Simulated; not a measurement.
The Im polarisability per area against photon energy computed for MoS2.

Level of theory: DFT, PBE, plane-wave PAW, default files, scalar-relativistic, independent-particle optical response without local fields. Settings: response mesh 21×21×1, line width 0.2 eV, cutoff 420 eV, fixed occupations, geometry relaxed. Values taken over the cell's volume include its vacuum. Excitons and phonon-assisted transitions are missing, and so are local fields; PBE gaps are as a rule too small, which pulls the onset down and the polarisability up.

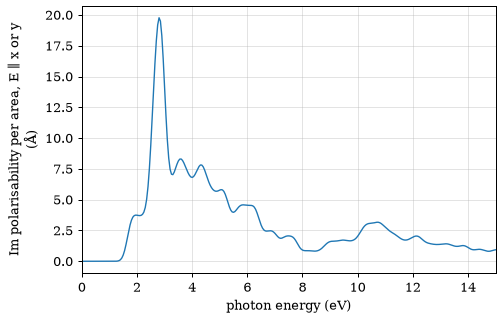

Im polarisability per area, E ∥ x or y against photon energy.

Question: Describe the result.

Light drives vertical transitions, so the absorption sets in only above the least direct gap, 1.68 eV, apart from the broadening. The Im polarisability per area, E ∥ x or y has its highest peak at 2.8 eV. It passes 3 % of its top at 1.55 eV.

The Im polarisability per area, E ∥ x or y has structure finer than the step of the table below, so its rows give means over 1 eV, whole bins alone (the curve runs from 0 to 15 eV). Peaks (eV: height): 2.8: 19.8.

Im polarisability per area, E ∥ x or y against photon energy; means over each step:

| photon energy (eV) | Im polarisability per area, E ∥ x or y (Å) |
| --- | --- |
| 1 | 0.0362 |
| 2 | 3.73 |
| 3 | 12.5 |
| 4 | 7.52 |
| 5 | 5.53 |
| 6 | 4.26 |
| 7 | 2.25 |
| 8 | 1.22 |
| 9 | 1.42 |
| 10 | 2.24 |
| 11 | 2.70 |
| 12 | 1.84 |
| 13 | 1.39 |
| 14 | 1.10 |

Run time: 9.4 s on 4 threads of AMD EPYC 9R45 (Zen 5), shared host (SCF and optical response, PBE, MoS2, 3 atoms, k-mesh 8×8×1, cutoff 420 eV, dense mesh 21×21×1).

[Hosts, paths, dates, database ids (printed as entryN), source tags and the programs' standing remarks are cut or masked in the printed files.]
